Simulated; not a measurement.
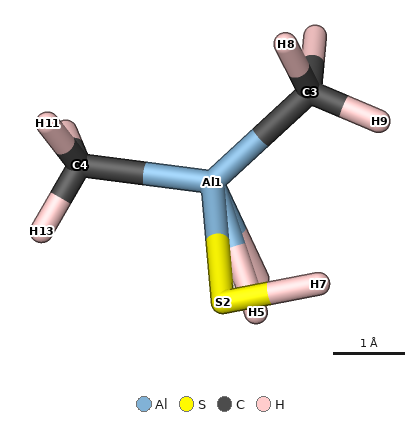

*The input geometry (stick view, seen at a tilt; atoms are numbered from 1 in the order of the input). Sticks mark near contacts.*

## Run report: C2H9AlS, saddle-point search (part 1 of 2)

The run: saddle-point search of C2H9AlS. Method and program: RKS PBE0-D4/6-31G.

Figures and captions count atoms from 1; the log counts them from 0 in places.

Output:
```
Functional definition: PBE0
  name "PBE0"
  cite "Adamo & Barone, J. Chem. Phys. 110, 6158 (1999) doi:10.1063/1.478522"
  cite "Perdew, Burke & Ernzerhof, Phys. Rev. Lett. 77, 3865 (1996) doi:10.1103/PhysRevLett.77.3865"
  parent pbe
  parameter a = 0.25
  parameter kappa = 0.804
  parameter beta = 0.06672455060314922
  exchange = (1 - a)*pbe_x(kappa = kappa, mu = beta*pi^2/3) + a*exact_x
  correlation = pbe_c(beta = beta)
881 factors; integrals over basis functions are off by at most 5.0e-4 eV
mean field evaluation 1: about -19631.7775 eV, gradient 5.7e1 eV
mean field evaluation 2: about -19629.5221 eV, gradient 6.0e1 eV
mean field evaluation 4: about -19639.7222 eV, gradient 1.1e0 eV
mean field evaluation 8: about -19639.7184 eV, gradient 1.1e-2 eV
mean field -19639.71836194 eV, -721.7463375221 hartree, gradient 7.3e-5 eV, S^2 0.000000; 0 other end points of the search recorded, 0 dependent functions left out
the calculation of the forces begins
reference -19639.71839093 eV, -721.7463385873 hartree; 25, 25 occupied and 37, 37 virtual orbitals, 881 factors
these checks for a lower state are left out or cut short: stability, starts, cluster_reference, orbital_swaps, neighbouring_geometries, increment
881 factors; integrals over basis functions are off by at most 5.0e-4 eV
mean field evaluation 16: about -19639.7112 eV, gradient 4.6e-2 eV
mean field -19639.71125167 eV, -721.7460762245 hartree, gradient 1.2e-6 eV, S^2 0.000000; 0 other end points of the search recorded, 0 dependent functions left out
[... from here on the field's lines of each further geometry are left out, up to the last ...]
saddle step   1: F+E_penalty+E_count = -19639.93857399 eV  max|allowed force component| = 3.617e0 eV/Å  curvature = -7.9610 eV/Å²  mode residual = 1.37e0 eV/Å²  Δτ_max = 0.0000 Å  (1 rotations, 3 force calls, 59 SCF iters)  cluster: 3 rotations left out, max|force component along them| = 7.584e-7 eV/Å
saddle step   2: F+E_penalty+E_count = -19640.55762122 eV  max|allowed force component| = 1.432e0 eV/Å  curvature = -7.2117 eV/Å²  mode residual = 1.18e0 eV/Å²  Δτ_max = 0.1295 Å  (1 rotations, 3 force calls, 63 SCF iters)  cluster: 3 rotations left out, max|force component along them| = 7.650e-7 eV/Å
saddle step   3: F+E_penalty+E_count = -19640.63784592 eV  max|allowed force component| = 5.918e-1 eV/Å  curvature = -6.7814 eV/Å²  mode residual = 1.09e0 eV/Å²  Δτ_max = 0.0855 Å  (1 rotations, 3 force calls, 56 SCF iters)  cluster: 3 rotations left out, max|force component along them| = 6.991e-7 eV/Å
saddle step   4: F+E_penalty+E_count = -19640.65729099 eV  max|allowed force component| = 2.851e-1 eV/Å  curvature = -6.4409 eV/Å²  mode residual = 6.81e-1 eV/Å²  Δτ_max = 0.0318 Å  (1 rotations, 3 force calls, 63 SCF iters)  cluster: 3 rotations left out, max|force component along them| = 7.173e-7 eV/Å
saddle step   5: F+E_penalty+E_count = -19640.66403873 eV  max|allowed force component| = 1.929e-1 eV/Å  curvature = -5.7763 eV/Å²  mode residual = 8.31e-1 eV/Å²  Δτ_max = 0.0306 Å  (1 rotations, 3 force calls, 56 SCF iters)  cluster: 3 rotations left out, max|force component along them| = 7.036e-7 eV/Å
saddle step   6: F+E_penalty+E_count = -19640.66902822 eV  max|allowed force component| = 1.169e-1 eV/Å  curvature = -5.1745 eV/Å²  mode residual = 7.16e-1 eV/Å²  Δτ_max = 0.0333 Å  (1 rotations, 3 force calls, 57 SCF iters)  cluster: 3 rotations left out, max|force component along them| = 6.512e-7 eV/Å
saddle step   7: F+E_penalty+E_count = -19640.67069910 eV  max|allowed force component| = 2.376e-1 eV/Å  curvature = -4.7177 eV/Å²  mode residual = 7.52e-1 eV/Å²  Δτ_max = 0.0288 Å  (1 rotations, 3 force calls, 56 SCF iters)  cluster: 3 rotations left out, max|force component along them| = 5.311e-7 eV/Å
saddle step   8: F+E_penalty+E_count = -19640.67263696 eV  max|allowed force component| = 5.691e-2 eV/Å  curvature = -4.8427 eV/Å²  mode residual = 3.42e-1 eV/Å²  Δτ_max = 0.0091 Å  (1 rotations, 3 force calls, 52 SCF iters)  cluster: 3 rotations left out, max|force component along them| = 5.014e-7 eV/Å
saddle step   9: F+E_penalty+E_count = -19640.67307638 eV  max|allowed force component| = 4.074e-2 eV/Å  curvature = -4.8725 eV/Å²  mode residual = 3.02e-1 eV/Å²  Δτ_max = 0.0046 Å  (1 rotations, 5 force calls, 71 SCF iters)  cluster: 3 rotations left out, max|force component along them| = 5.274e-7 eV/Å
saddle step  10: F+E_penalty+E_count = -19640.67391069 eV  max|allowed force component| = 1.953e-2 eV/Å  curvature = -4.8906 eV/Å²  mode residual = 2.11e-1 eV/Å²  Δτ_max = 0.0231 Å  (1 rotations, 7 force calls, 99 SCF iters)  cluster: 3 rotations left out, max|force component along them| = 4.906e-7 eV/Å
saddle step  11: F+E_penalty+E_count = -19640.67409646 eV  max|allowed force component| = 3.853e-3 eV/Å  curvature = -4.8468 eV/Å²  mode residual = 2.29e-1 eV/Å²  Δτ_max = 0.0135 Å  (1 rotations, 6 force calls, 87 SCF iters)  cluster: 3 rotations left out, max|force component along them| = 4.824e-7 eV/Å
saddle step  12: F+E_penalty+E_count = -19640.67411895 eV  max|allowed force component| = 4.564e-3 eV/Å  curvature = -4.8415 eV/Å²  mode residual = 1.28e-1 eV/Å²  Δτ_max = 0.0047 Å  (1 rotations, 12 force calls, 158 SCF iters)  cluster: 3 rotations left out, max|force component along them| = 1.142e-6 eV/Å
saddle search: the force at step 13 is within saddle.f_tol, and the search now checks the order of the point unasked, as it does wherever a lone molecule whose rigid rotations it leaves out would converge (saddle.isolated_cluster): at most 100 rotations across the mode and 202 force calls, two more next to a line or behind a second negative curvature, two more where it reads a positive, two for each turn that reads one and six more at each negative that it reads, and up to 22 at one that stands (24 where saddle.amplitude is under 0.005 Å), over each length that the point is read over (saddle.order_check: false declines the check)
saddle search: the rotation starts from a random direction (saddle.seed = 0)
the calculation of the forces begins
reference -19640.46056629 eV, -721.7736130289 hartree; 25, 25 occupied and 37, 37 virtual orbitals, 881 factors
881 factors; integrals over basis functions are off by at most 4.7e-4 eV
mean field evaluation 672: about -19640.4625 eV, gradient 7.1e-3 eV
mean field -19640.46246809 eV, -721.7736829187 hartree, gradient 4.7e-6 eV, S^2 0.000000; 1 other end points of the search recorded, 0 dependent functions left out
the calculation of the forces begins
reference -19640.46249706 eV, -721.7736839833 hartree; 25, 25 occupied and 37, 37 virtual orbitals, 881 factors
saddle step  13: F+E_penalty+E_count = -19640.67417223 eV  max|allowed force component| = 6.108e-3 eV/Å  curvature = -4.9680 eV/Å² (error put at 0.0034; -4.9714 at half of saddle.amplitude)  mode residual = 1.27e-1 eV/Å²  Δτ_max = 0.0275 Å  (1 rotations, 52 force calls, 632 SCF iters)  order check (unasked): unresolved, curvature across the mode = +0.0467 eV/Å² (42 force calls)  cluster: 3 rotations left out, max|force component along them| = 4.796e-7 eV/Å
```

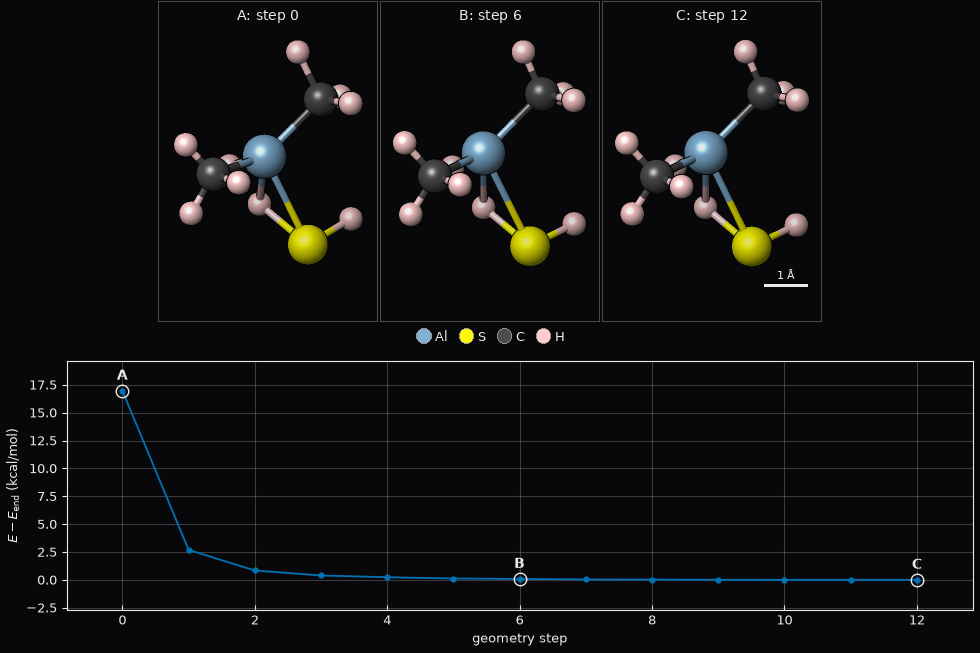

*Frames of the saddle-point search (ball-and-stick view, seen at a tilt) above the curves, on which the letters mark them (the first geometry is step 0 here and step 1 in the log).*

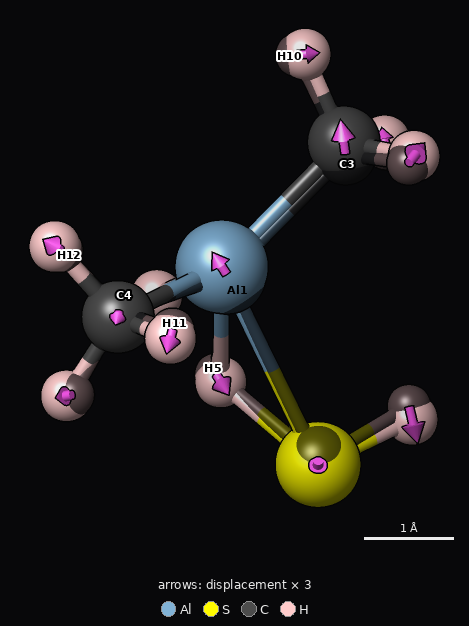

*Start (faint) and end (solid) with the displacements as pink arrows, magnified 3 times (ball-and-stick view, seen at a tilt). The two geometries are laid on each other by the best rigid fit.*

The largest move after the best rigid fit is that of H7, 0.15 Å. Largest moves by element: H 0.15 Å, C 0.14 Å, Al 0.11 Å, S 0.09 Å. Distances before and after: Al1–S2 2.454 → 2.622 Å, C3–H10 1.261 → 1.098 Å, S2–H5 1.704 → 1.591 Å, C4–H12 0.986 → 1.097 Å. Among the angles that change: Al1–H5–S2 84.3° → 92.4°, H8–C3–H9 115.4° → 108.2°, S2–Al1–H5 43.7° → 37.3°. The energy falls by 17.0 kcal/mol in 12 geometry steps. The largest force component goes from 3.6 to 0.0061 eV/Å. (Atoms are counted from 1 in the order of the input.)

```
saddle search: converged; its order check could not tell the order of the point: after 38 rotations it read +0.047 eV/Å² across the mode with a residual of 8.68e-2 eV/Å², and holds the second-lowest curvature to +0.047 eV/Å² at the most. That shows no second curvature under the negative of saddle.curvature_tol, and does not show that there is none
Total energy: -19640.67420120 eV, -721.7814639670 hartree
Atom 0 at    -0.184976    -0.219234    -0.118315 Å, force     0.000639     0.001348     0.000415 eV/Å
Atom 1 at     1.797951     1.199219    -1.082097 Å, force    -0.001929    -0.001098    -0.000667 eV/Å
Atom 2 at    -1.361854     1.022426     0.854315 Å, force    -0.003327     0.001868     0.002192 eV/Å
Atom 3 at     0.641428    -1.928841     0.385977 Å, force     0.001498    -0.003025     0.001081 eV/Å
Atom 4 at     0.563836     0.531820    -1.833328 Å, force     0.000720     0.000369     0.000813 eV/Å
Atom 5 at    -0.453787    -0.127641    -1.836013 Å, force     0.000403     0.000410    -0.000034 eV/Å
Atom 6 at     1.242895     2.455814    -1.025208 Å, force    -0.000226     0.000081     0.000255 eV/Å
Atom 7 at    -0.878359     1.377220     1.773043 Å, force    -0.003691    -0.001739    -0.005899 eV/Å
Atom 8 at    -1.619503     1.895563     0.243863 Å, force     0.001363    -0.005353     0.004590 eV/Å
Atom 9 at    -2.299095     0.527926     1.140607 Å, force     0.006107     0.004452    -0.001584 eV/Å
Atom 10 at     1.223439    -1.818704     1.309094 Å, force    -0.002094    -0.000493    -0.003758 eV/Å
Atom 11 at    -0.117967    -2.702536     0.554962 Å, force     0.002728     0.002621    -0.000622 eV/Å
Atom 12 at     1.316841    -2.285986    -0.399467 Å, force    -0.002192     0.000560     0.003220 eV/Å
Dipole moment:    -0.332955     0.084245     0.157347 e Å
```

Trajectory as extended XYZ (Å, eV, eV/Å), 13 frames, from step=1 to step=13:
```
13
Properties=species:S:1:pos:R:3:forces:R:3 step=1 energy=-19639.93857
Al   -0.0986   -0.1585   -0.1345    0.1348  -0.5128  -0.1300
S     1.7781    1.1640   -1.0025   -0.1643   1.0714  -0.1929
C    -1.2411    1.0587    0.7904   -2.6412  -2.5271   2.6289
C     0.5820   -1.8985    0.3741    3.4699   3.3208  -0.1632
H     0.4664    0.5095   -1.8704   -0.5017  -0.6957  -0.0019
H    -0.4688   -0.1570   -1.8623    0.4054   0.4934  -0.2899
H     1.1081    2.4108   -0.9721    0.5367  -0.6521   0.0599
H    -0.7826    1.2777    1.7982   -0.4532   0.2735  -0.9626
H    -1.5369    1.9088    0.2320   -0.2651   1.2288  -0.3310
H    -2.3043    0.4522    1.0926    2.7337   1.6034  -0.8628
H     1.1242   -1.7802    1.3170    0.0686   0.1563   0.2493
H    -0.0870   -2.6080    0.5217   -3.6175  -3.5682   0.5637
H     1.3314   -2.2524   -0.3168    0.2939  -0.1916  -0.5674
13
Properties=species:S:1:pos:R:3:forces:R:3 step=2 energy=-19640.55762
Al   -0.1214   -0.1889   -0.1447   -0.0540  -0.1405  -0.0270
S     1.7567    1.1826   -1.0186    0.2288   0.4056  -0.0741
C    -1.2936    0.9966    0.8219    0.8049   1.2231   0.2268
C     0.6159   -1.9092    0.3847    1.0202   0.7492  -0.0738
H     0.5382    0.4448   -1.8734   -0.5689  -0.0495  -0.0173
H    -0.4932   -0.1140   -1.8748    0.4503   0.0734  -0.1308
H     1.1197    2.4172   -0.9689    0.1687  -0.2979  -0.0460
H    -0.8379    1.3256    1.7696    0.0649  -0.1832  -0.0682
H    -1.5737    1.9166    0.3077    0.1423   0.1495  -0.3562
H    -2.2087    0.5340    1.0617   -1.4321  -0.9170   0.4639
H     1.1457   -1.7528    1.3388   -0.0362  -0.1515  -0.1272
H    -0.1210   -2.6645    0.5185   -0.8157  -0.8080   0.1706
H     1.3443   -2.2608   -0.3549    0.0267  -0.0529   0.0592
13
Properties=species:S:1:pos:R:3:forces:R:3 step=3 energy=-19640.63785
Al   -0.1376   -0.1827   -0.1467   -0.0020  -0.2882  -0.0321
S     1.7647    1.1884   -1.0327    0.0740   0.3601  -0.1196
C    -1.3066    1.0161    0.8346   -0.5918   0.0225   0.2413
C     0.6195   -1.9002    0.3842    0.0727  -0.2245   0.1009
H     0.5145    0.5264   -1.8640   -0.2373  -0.4107  -0.0531
H    -0.4500   -0.1573   -1.8871    0.1898   0.2741  -0.0297
H     1.1323    2.4149   -0.9923    0.1633  -0.0302   0.0486
H    -0.8240    1.3070    1.7786   -0.0321   0.0388  -0.0547
H    -1.5426    1.9304    0.2695   -0.0695  -0.1530   0.1415
H    -2.2554    0.4972    1.1004    0.3766   0.3540  -0.1683
H     1.1528   -1.7675    1.3349   -0.0066  -0.0348   0.0270
H    -0.1450   -2.6782    0.5341    0.0996   0.1338  -0.0627
H     1.3484   -2.2676   -0.3461   -0.0367  -0.0418  -0.0391
```

Time and hardware: a run of the calculation behind this (13 atoms in its input) took 76 s (wall time) on 4 threads of Arm Neoverse V2. Launch command: `dft run in.yaml --threads 4 --pin off --events-out ev --progress --plain --max-ram 9574MiB`. The host was shared, and the program was a development build.
